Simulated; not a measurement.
# GaPNH (triplet): correlated methods under varied settings at distance Ga1–N2 = 4.888 Å

What do other methods and options give for GaPNH (triplet) at this geometry, and how long do they take?

Program: an electronic-structure code, Gaussian basis. Level of theory: the settings change from run to run. These are calculated values, not measurements.

31 further runs of the same task are left out: 6 for a known fault of the program, 1 for a mislabelled method, 21 that didn't finish, 3 set aside as unsound or not needed.

### 1 The system

The geometry derives from a PBE0/def2-TZVP stationary point (not a proven minimum). One bond is set to the value named and the two fragments are kept rigid. No spin-orbit coupling is included. The filled d shell of Ga may be among the frozen orbitals whatever the setting's name suggests; the logs give the count.

4 atoms, charge 0, spin multiplicity 3.

Atoms are counted from 1 here; the program's logs count them from 0.

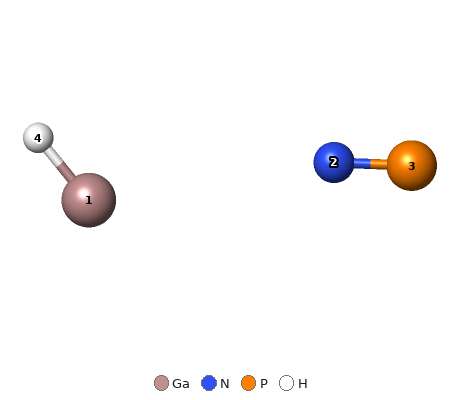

The geometry (gallium pink, nitrogen blue, phosphorus orange, hydrogen white); atoms are numbered from 1 in the order of the file.

### 2 HF/6-31G

in.yaml reads:

```yaml
crystal:
  periodic: [false, false, false]
  atoms:
    - {symbol: Ga, position_ang: [0.000041, -0.539324, 2.578950]}
    - {symbol: N, position_ang: [-0.000088, -0.031296, -2.282577]}
    - {symbol: P, position_ang: [-0.000031, -0.166783, -3.806319]}
    - {symbol: H, position_ang: [0.000077, 0.737403, 3.509946]}
basis:
  gaussian: {orbitals: 6-31G}
magnetization: {spin_polarized: false, initial_magnetization: 2}
hamiltonian: {xc: hf}
output: {forces: true, orbitals: {seedname: orbitals}}
```

Command:

```
dft run in.yaml --threads 1 --pin off --events-out ev --progress --plain --max-ram 2393MiB
```

The log of the run:

```text
Functional definition: HF
  name "HF"
  cite "Fock, Z. Phys. 61, 126 (1930) doi:10.1007/BF01340294"
  parent pbe
  exchange = exact_x
  correlation = 0
554 factors; integrals over basis functions are off by at most 6.8e-4 eV
mean field evaluation 1: about -63080.4272 eV, gradient 3.7e1 eV
mean field evaluation 2: about -63080.5234 eV, gradient 3.7e1 eV
mean field evaluation 4: about -63087.9885 eV, gradient 6.9e0 eV
mean field evaluation 8: about -63088.4004 eV, gradient 1.3e0 eV
mean field evaluation 16: about -63088.4380 eV, gradient 2.6e-5 eV
mean field evaluation 32: about -63088.4083 eV, gradient 7.8e-2 eV
mean field evaluation 64: about -63088.3568 eV, gradient 1.2e0 eV
mean field evaluation 96: about -63080.5171 eV, gradient 3.7e1 eV
mean field evaluation 128: about -63085.9019 eV, gradient 1.4e1 eV
mean field evaluation 160: about -63086.5351 eV, gradient 2.7e0 eV
mean field evaluation 192: about -63078.2303 eV, gradient 4.8e1 eV
mean field evaluation 224: about -63083.4063 eV, gradient 1.0e1 eV
mean field -63088.43798214 eV, -2318.4573329644 hartree, gradient 4.3e-7 eV, S^2 2.000000; 2 other end points of the search recorded, 0 dependent functions left out
the calculation of the forces begins
reference -63088.43798214 eV, -2318.4573329644 hartree; 28, 26 occupied and 25, 27 virtual orbitals, 554 factors
Total energy: -63088.43798214 eV, -2318.4573329644 hartree
Atom 0 at     0.000041    -0.539324     2.578950 Å, force    -0.000001     0.000902    -0.025949 eV/Å
Atom 1 at    -0.000088    -0.031296    -2.282577 Å, force     0.000054    -0.127122    -1.354765 eV/Å
Atom 2 at    -0.000031    -0.166783    -3.806319 Å, force    -0.000053     0.126052     1.394897 eV/Å
Atom 3 at     0.000077     0.737403     3.509946 Å, force    -0.000000     0.000168    -0.014182 eV/Å
Dipole moment:     0.000017    -0.172903    -0.719756 e Å
```

Wall time 2.1 s (1 thread of Arm Neoverse V2, shared host).

### 3 MRCISD+Q(8,7)/STO-3G

in.yaml, as its differences from that of step 2:

```diff
@@ -8,5 +8,4 @@
 basis:
-  gaussian: {orbitals: 6-31G}
+  gaussian: {orbitals: STO-3G}
 magnetization: {spin_polarized: false, initial_magnetization: 2}
-hamiltonian: {xc: hf}
-output: {forces: true, orbitals: {seedname: orbitals}}
+correlation: {method: fic_mrcisd_q, electrons: outside_noble_gas, active_space: {window: {electrons: 8, orbitals: 7}}}
```

Launched as before.

The log of the run, shortened:

```text
Functional definition: HF
  name "HF"
  cite "Fock, Z. Phys. 61, 126 (1930) doi:10.1007/BF01340294"
  parent pbe
[...]
342 factors; integrals over basis functions are off by at most 4.7e-5 eV
[...]
mean field -62371.33375042 eV, -2292.1042385194 hartree, gradient 8.3e-7 eV, S^2 2.000000; 12 other end points of the search recorded, 0 dependent functions left out
reference -62371.33375042 eV, -2292.1042385194 hartree; 28, 26 occupied and 5, 7 virtual orbitals, 342 factors
state -62375.00420567 eV, -2292.2391252618 hartree
contracted CI cycle   1: correlation 0.00000000 eV, 0.0000000000 hartree, residual 8.88e0 eV
contracted CI cycle   2: correlation -1.95913044 eV, -0.0719967157 hartree, residual 1.80e0 eV
contracted CI cycle   3: correlation -2.05508702 eV, -0.0755230549 hartree, residual 4.00e-1 eV
contracted CI cycle   4: correlation -2.05936510 eV, -0.0756802716 hartree, residual 1.25e-1 eV
contracted CI cycle   5: correlation -2.05982394 eV, -0.0756971336 hartree, residual 5.41e-2 eV
contracted CI cycle   6: correlation -2.05992145 eV, -0.0757007171 hartree, residual 2.03e-2 eV
contracted CI cycle   7: correlation -2.05993249 eV, -0.0757011227 hartree, residual 7.26e-3 eV
contracted CI cycle   8: correlation -2.05993387 eV, -0.0757011733 hartree, residual 2.38e-3 eV
contracted CI cycle   9: correlation -2.05993403 eV, -0.0757011794 hartree, residual 8.75e-4 eV
state -62375.00420567 eV, -2292.2391252618 hartree; corrected -62377.20061858 eV, -2292.3198419476 hartree
Total energy: -62377.20061858 eV, -2292.3198419476 hartree
```

Wall time 9.5 s (1 thread of Arm Neoverse V2, shared host).

From the report: 1,225 determinants; active occupations 1.99, 1.86, 1.86, 1.00, 1.00, 0.15, 0.15.

### 4 BCCD/cc-pVDZ

in.yaml, as its differences from that of step 3:

```diff
@@ -8,4 +8,6 @@
 basis:
-  gaussian: {orbitals: STO-3G}
+  gaussian: {orbitals: cc-pVDZ}
 magnetization: {spin_polarized: false, initial_magnetization: 2}
-correlation: {method: fic_mrcisd_q, electrons: outside_noble_gas, active_space: {window: {electrons: 8, orbitals: 7}}}
+hamiltonian: {xc: {name: PBE0}}
+correlation: {method: bccd, electrons: outside_noble_gas, diis_vectors: 4}
+scf: {omitted_lower_state_checks: [cluster_reference]}
```

Launched as before.

The log of the run, shortened:

```text
Functional definition: PBE0
  name "PBE0"
  cite "Adamo & Barone, J. Chem. Phys. 110, 6158 (1999) doi:10.1063/1.478522"
  cite "Perdew, Burke & Ernzerhof, Phys. Rev. Lett. 77, 3865 (1996) doi:10.1103/PhysRevLett.77.3865"
  parent pbe
[...]
696 factors; integrals over basis functions are off by at most 9.9e-4 eV
[...]
mean field -63155.42388886 eV, -2320.9190196319 hartree, gradient 1.2e-6 eV, S^2 2.000000; 4 other end points of the search recorded, 0 dependent functions left out
20 core orbitals not correlated: weight in the atoms' cores, before any rotation towards them, 0.998 or more for the frozen orbitals, at most 0.001 for the correlated occupied ones
reference -63098.57481901 eV, -2318.8298548483 hartree; 8, 6 occupied and 36, 38 virtual orbitals, 696 factors
second order -9.66826815 eV of doubles, -0.32231248 eV of singles
cycle   1  -9.08875616 eV  change    8.9e-1 eV  update   1.5e-1
[...]
cycle  12  -9.83305648 eV  change    1.7e-5 eV  update   1.4e-5
WARN: the results are in doubt because among natural orbitals full CI differs from the method by -0.083 eV
Total energy: -63108.40787548 eV, -2319.1912130088 hartree
In doubt: among natural orbitals full CI differs from the method by -0.083 eV
Checks for a lower state left out: cluster_reference
```

It took 9.5 s on 1 thread of Arm Neoverse V2, shared host.

From the report: correlation -9.8331 eV; largest double amplitude 0.13. Mind the lines of doubt at the end of the log.

### 5 HF/6-31G*

in.yaml reads:

```yaml
crystal:
  periodic: [false, false, false]
  atoms:
    - {symbol: Ga, position_ang: [0.000041, -0.539324, 2.578950]}
    - {symbol: N, position_ang: [-0.000088, -0.031296, -2.282577]}
    - {symbol: P, position_ang: [-0.000031, -0.166783, -3.806319]}
    - {symbol: H, position_ang: [0.000077, 0.737403, 3.509946]}
basis:
  gaussian: {orbitals: "6-31G*"}
magnetization: {spin_polarized: true, initial_magnetization: 2}
hamiltonian: {xc: hf}
accuracy: high
scf: {lower_state_search: off}
output: {orbitals: {seedname: orbitals}}
```

Same command.

The log of the run:

```text
Functional definition: HF
  name "HF"
  cite "Fock, Z. Phys. 61, 126 (1930) doi:10.1007/BF01340294"
  parent pbe
  exchange = exact_x
  correlation = 0
these checks for a lower state are left out or cut short: stability, starts, cluster_reference, orbital_swaps, neighbouring_geometries, increment
1167 factors; integrals over basis functions are off by at most 7.5e-9 eV
mean field evaluation 1: about -63083.6531 eV, gradient 2.8e1 eV
mean field evaluation 2: about -63083.6975 eV, gradient 2.8e1 eV
mean field evaluation 4: about -63087.4957 eV, gradient 7.4e0 eV
mean field evaluation 8: about -63091.8643 eV, gradient 2.2e0 eV
mean field evaluation 16: about -63092.4505 eV, gradient 1.4e-1 eV
mean field -63092.45073503 eV, -2318.6047989133 hartree, gradient 2.5e-8 eV, S^2 2.917511; 0 other end points of the search recorded, 0 dependent functions left out
reference -63092.45073503 eV, -2318.6047989133 hartree; 28, 26 occupied and 43, 45 virtual orbitals, 1167 factors
Total energy: -63092.45073503 eV, -2318.6047989133 hartree
Checks for a lower state left out: stability, starts, cluster_reference, orbital_swaps, neighbouring_geometries, increment
```

Run time: 1.5 s. Hardware: 1 thread of Arm Neoverse V2, shared host.

From the report: ⟨S²⟩ of the determinant 2.918 (pure triplet: 2.00). The determinant is far from a pure spin state, so its energy mixes those of several spin states (harmless only where they are near-degenerate, as at dissociation).

### 6 BCCD(T) on ROHF/cc-pVDZ

in.yaml reads:

```yaml
crystal:
  periodic: [false, false, false]
  atoms:
    - {symbol: Ga, position_ang: [0.000041, -0.539324, 2.578950]}
    - {symbol: N, position_ang: [-0.000088, -0.031296, -2.282577]}
    - {symbol: P, position_ang: [-0.000031, -0.166783, -3.806319]}
    - {symbol: H, position_ang: [0.000077, 0.737403, 3.509946]}
basis:
  gaussian: {orbitals: cc-pVDZ}
magnetization: {spin_polarized: false, initial_magnetization: 2}
hamiltonian: {pseudopotentials: {relativity: none}}
correlation: {method: bccd_t, electrons: outside_noble_gas}
scf: {omitted_lower_state_checks: [cluster_reference]}
output: {forces: true}
```

The command is unchanged.

The log of the run, shortened:

```text
Functional definition: HF
  name "HF"
  cite "Fock, Z. Phys. 61, 126 (1930) doi:10.1007/BF01340294"
  parent pbe
[...]
696 factors; integrals over basis functions are off by at most 9.9e-4 eV
[...]
mean field -63099.15950274 eV, -2318.8513415792 hartree, gradient 2.4e-6 eV, S^2 2.000000; 9 other end points of the search recorded, 0 dependent functions left out
20 core orbitals not correlated: weight in the atoms' cores, before any rotation towards them, 0.999 or more for the frozen orbitals, at most 0.001 for the correlated occupied ones
reference -63099.15950274 eV, -2318.8513415792 hartree; 8, 6 occupied and 36, 38 virtual orbitals, 696 factors
second order -9.09141719 eV of doubles, -0.02895207 eV of singles
cycle   1  -8.75777802 eV  change    3.6e-1 eV  update   1.3e-1
[...]
cycle  21  -9.45064144 eV  change   -2.8e-8 eV  update   2.3e-8
perturbative correction -0.53220347 eV, -0.0195581169 hartree
[...]
the multipliers restart with 30 DIIS vectors
Total energy: -63109.14234765 eV, -2319.2182043631 hartree
Atom 0 at     0.000041    -0.539324     2.578950 Å, force    -0.000011    -0.357135    -0.298939 eV/Å
Atom 1 at    -0.000088    -0.031296    -2.282577 Å, force     0.000014    -0.031264    -0.271009 eV/Å
Atom 2 at    -0.000031    -0.166783    -3.806319 Å, force    -0.000013     0.028840     0.317856 eV/Å
Atom 3 at     0.000077     0.737403     3.509946 Å, force     0.000010     0.359559     0.252092 eV/Å
Dipole moment:     0.000015    -0.091093    -0.571291 e Å
Checks for a lower state left out: cluster_reference
```

It took 55 s on 1 thread of Arm Neoverse V2, shared host; peak memory 0.36 GiB.

From the report: correlation -9.9828 eV; largest double amplitude 0.13.

### 7 CCSD on ROHF/STO-3G

in.yaml reads:

```yaml
crystal:
  periodic: [false, false, false]
  atoms:
    - {symbol: Ga, position_ang: [0.000041, -0.539324, 2.578950]}
    - {symbol: N, position_ang: [-0.000088, -0.031296, -2.282577]}
    - {symbol: P, position_ang: [-0.000031, -0.166783, -3.806319]}
    - {symbol: H, position_ang: [0.000077, 0.737403, 3.509946]}
basis:
  gaussian: {orbitals: STO-3G}
magnetization: {spin_polarized: false, initial_magnetization: 2}
correlation: {method: ccsd, electrons: valence}
scf: {lower_state_search: off}
```

Same command.

The log of the run, shortened:

```text
Functional definition: HF
  name "HF"
  cite "Fock, Z. Phys. 61, 126 (1930) doi:10.1007/BF01340294"
  parent pbe
[...]
342 factors; integrals over basis functions are off by at most 4.7e-5 eV
[...]
mean field -62371.33375042 eV, -2292.1042385194 hartree, gradient 8.3e-7 eV, S^2 2.000000; 0 other end points of the search recorded, 0 dependent functions left out
15 core orbitals not correlated: weight in the atoms' cores, before any rotation towards them, 0.999 or more for the frozen orbitals, at most 0.001 for the correlated occupied ones
reference -62371.33375042 eV, -2292.1042385194 hartree; 13, 11 occupied and 5, 7 virtual orbitals, 342 factors
second order -5.92725257 eV of doubles, -0.01139257 eV of singles
cycle   1  -5.07570914 eV  change    8.6e-1 eV  update   1.2e-1
[...]
cycle  63  -5.76135632 eV  change   -1.8e-6 eV  update   2.7e-6
Total energy: -62377.09510674 eV, -2292.3159644589 hartree
Checks for a lower state left out: stability, starts, cluster_reference, orbital_swaps, neighbouring_geometries, increment
```

Wall time 0.96 s (1 thread of Arm Neoverse V2, shared host).

From the report: correlation -5.7614 eV; T1 0.007; largest double amplitude 0.32.

### 8 CCSD on UHF/STO-3G

in.yaml, as its differences from that of step 7:

```diff
@@ -9,4 +9,4 @@
   gaussian: {orbitals: STO-3G}
-magnetization: {spin_polarized: false, initial_magnetization: 2}
+magnetization: {spin_polarized: true, initial_magnetization: 2}
 correlation: {method: ccsd, electrons: valence}
-scf: {lower_state_search: off}
+accuracy: high
```

The command is unchanged.

The log of the run, shortened:

```text
Functional definition: HF
  name "HF"
  cite "Fock, Z. Phys. 61, 126 (1930) doi:10.1007/BF01340294"
  parent pbe
[...]
443 factors; integrals over basis functions are off by at most 3.0e-8 eV
[...]
mean field -62372.57429712 eV, -2292.1498277697 hartree, gradient 5.3e-10 eV, S^2 3.135577; 51 other end points of the search recorded, 0 dependent functions left out
determinant -62372.57429712 eV, -2292.1498277697 hartree, with singles and doubles -62377.11084078 eV, -2292.3165426743 hartree
determinant -62372.57397373 eV, -2292.1498158855 hartree, with singles and doubles -62377.11377908 eV, -2292.3166506548 hartree
determinant -62372.54850317 eV, -2292.1488798598 hartree, with singles and doubles -62377.09004073 eV, -2292.3157782868 hartree
determinant -62372.24273344 eV, -2292.1376430293 hartree, with singles and doubles -62376.79596865 eV, -2292.3049713370 hartree
[...]
determinant -62371.06179533 eV, -2292.0942443544 hartree, with singles and doubles -62376.89003256 eV, -2292.3084281220 hartree
determinant -62371.05437921 eV, -2292.0939718168 hartree, with singles and doubles -62376.81159321 eV, -2292.3055455289 hartree
determinant -62370.98362254 eV, -2292.0913715571 hartree, with no singles and doubles
determinant -62370.94851525 eV, -2292.0900813881 hartree, with no singles and doubles
[...]
15 core orbitals not correlated: weight in the atoms' cores, before any rotation towards them, 0.999 or more for the frozen orbitals, at most 0.001 for the correlated occupied ones
reference -62371.59411033 eV, -2292.1138065696 hartree; 13, 11 occupied and 5, 7 virtual orbitals, 443 factors
second order -3.57739062 eV of doubles, -0.00000000 eV of singles
cycle   1  -5.62927382 eV  change   -1.3e-4 eV  update   1.2e-4
[...]
cycle 188  -5.62906442 eV  change   2.8e-11 eV  update   3.0e-9
Total energy: -62377.22317474 eV, -2292.3206708713 hartree
```

Run time: 60 s. Hardware: 1 thread of Arm Neoverse V2, shared host.

From the report: ⟨S²⟩ of the determinant 2.615 (pure triplet: 2.00); correlation -5.6291 eV; T1 0.079; largest double amplitude 0.32. The determinant is far from a pure spin state, so its energy mixes those of several spin states (harmless only where they are near-degenerate, as at dissociation).

### 9 CCSD on UHF/cc-pVDZ

in.yaml, as its differences from that of step 8:

```diff
@@ -8,5 +8,7 @@
 basis:
-  gaussian: {orbitals: STO-3G}
+  gaussian: {orbitals: cc-pVDZ}
 magnetization: {spin_polarized: true, initial_magnetization: 2}
-correlation: {method: ccsd, electrons: valence}
-accuracy: high
+hamiltonian: {pseudopotentials: {relativity: scalar}}
+correlation: {method: ccsd, electrons: outside_noble_gas}
+scf: {lower_state_search: off}
+output: {forces: true}
```

Launched as before.

The log of the run, shortened:

```text
Functional definition: HF
  name "HF"
  cite "Fock, Z. Phys. 61, 126 (1930) doi:10.1007/BF01340294"
  parent pbe
[...]
697 factors; integrals over basis functions are off by at most 9.9e-4 eV
[...]
mean field -63529.50187001 eV, -2334.6661318798 hartree, gradient 2.2e-6 eV, S^2 2.905871; 0 other end points of the search recorded, 0 dependent functions left out
20 core orbitals not correlated: weight in the atoms' cores, before any rotation towards them, 0.999 or more for the frozen orbitals, at most 0.001 for the correlated occupied ones
reference -63529.50187001 eV, -2334.6661318798 hartree; 8, 6 occupied and 36, 38 virtual orbitals, 697 factors
second order -6.86464886 eV of doubles, -0.00000000 eV of singles
cycle   1  -7.48247336 eV  change   -6.2e-1 eV  update   1.4e-1
[...]
cycle  22  -8.89195500 eV  change    1.1e-8 eV  update   2.6e-8
[...]
the multipliers restart with 30 DIIS vectors
Total energy: -63538.39382501 eV, -2334.9929051990 hartree
Relativity: scalar
Atom 0 at     0.000041    -0.539324     2.578950 Å, force    -0.000010    -0.298347    -0.254539 eV/Å
Atom 1 at    -0.000088    -0.031296    -2.282577 Å, force     0.000051    -0.119791    -1.270371 eV/Å
Atom 2 at    -0.000031    -0.166783    -3.806319 Å, force    -0.000050     0.117505     1.315608 eV/Å
Atom 3 at     0.000077     0.737403     3.509946 Å, force     0.000008     0.300633     0.209302 eV/Å
Dipole moment:     0.000017    -0.088270    -0.594674 e Å
Checks for a lower state left out: starts, cluster_reference, orbital_swaps, neighbouring_geometries, increment
```

Run time: 31 s. Hardware: 1 thread of Arm Neoverse V2, shared host.

From the report: ⟨S²⟩ of the determinant 2.906 (pure triplet: 2.00); correlation -8.8920 eV; T1 0.098; largest double amplitude 0.16. The determinant is far from a pure spin state, so its energy mixes those of several spin states (harmless only where they are near-degenerate, as at dissociation).

### 10 The runs in one table

 † marks a result that the program doubts.

| level | correlated | functions | energy (eV) | time |
| --- | --- | --- | --- | --- |
| HF/6-31G |  | 53 | -63088.4380 | 2.1 s |
| MRCISD+Q(8,7)/STO-3G | outside noble gas | 33 | -62377.2006 | 9.5 s |
| BCCD/cc-pVDZ (on PBE0 orbitals) † | outside noble gas | 64 | -63108.4079 | 9.5 s |
| HF/6-31G* |  | 71 | -63092.4507 | 1.5 s |
| BCCD(T) on ROHF/cc-pVDZ | outside noble gas | 64 | -63109.1423 | 55 s |
| CCSD on ROHF/STO-3G | valence | 33 | -62377.0951 | 0.96 s |
| CCSD on UHF/STO-3G | valence | 33 | -62377.2232 | 60 s |
| CCSD on UHF/cc-pVDZ (relativity set) | outside noble gas | 64 | -63538.3938 | 31 s |

### 11 Outcome

| quantity | value |
| --- | --- |
| runs | 8 |
| quickest | CCSD on ROHF/STO-3G, 0.96 s |
| slowest | CCSD on UHF/STO-3G, 60 s |

What this shows: Total energies in different bases, with other cores or another treatment of relativity can't be set against each other. CCSD on UHF/STO-3G took 63 times as long as CCSD on ROHF/STO-3G; the jobs differ in more than the method.
